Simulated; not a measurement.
# A Cl vacancy holding one electron in LiCl: computed EPR spectrum

Density-functional theory (PBE) gave the hyperfine couplings of this centre in LiCl (spin 1/2), and a spin Hamiltonian with them the powder spectrum at 9.5 GHz, with a chosen line width of 1 mT. Nothing here is fitted to an experiment.

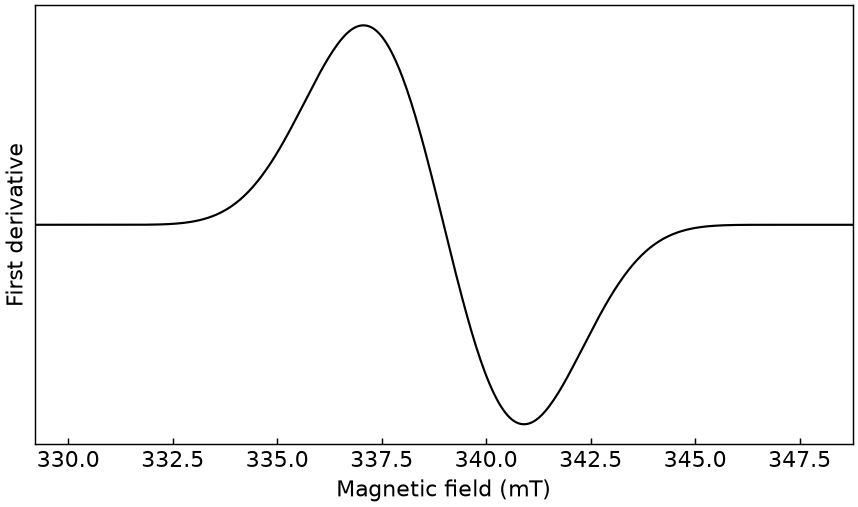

```
nucleus  number  distance (Å)  abundance (%)  A_iso (MHz)  principal values (MHz)
    ⁷Li       6          2.55          92.41         18.2        16.6, 16.6, 21.5
```

The strongest coupling in the table to an abundant isotope is that of six ⁷Li nuclei: 17 to 21 MHz depending on the direction of the field, up to 0.766 mT. By itself it splits the signal into 19 lines. The line width of 1 mT is larger than such a step. Without any nuclei the signal would lie at 339.0 mT (g = 2.0023). The g value is the free electron's, not a computed one. The cell has 15 atoms, which puts neighbouring centres 7.3 Å apart. That is far more crowded than in a dilute crystal. Atoms that lie as near to a neighbouring centre as to this one are left out, among them all Cl atoms, whose nuclei therefore don't show.

Wall times in the study that this comes from, which may hold more runs than are used here (Li8Cl7, 15 atoms, k-mesh 2×2×2), on shared hosts:

| program | run | level | cutoff | hardware | runs | wall time |
| --- | --- | --- | --- | --- | --- | --- |
| unnamed code | relaxation of atoms and fields at the nuclei | PBE, spin-polarised | 420 eV | 4 threads of Intel Xeon Platinum 8488C (Sapphire Rapids) | 1 | 3.9 s |
| unnamed code | SCF and fields at the nuclei | PBE, spin-polarised | 420 eV | 4 threads of Intel Xeon Platinum 8488C (Sapphire Rapids) | 1 | 2.4 s |
| unnamed code | SCF and fields at the nuclei | r2SCAN, spin-polarised | 500 eV | 4 threads of Intel Xeon Platinum 8488C (Sapphire Rapids) | 2 | 6.9 s each |
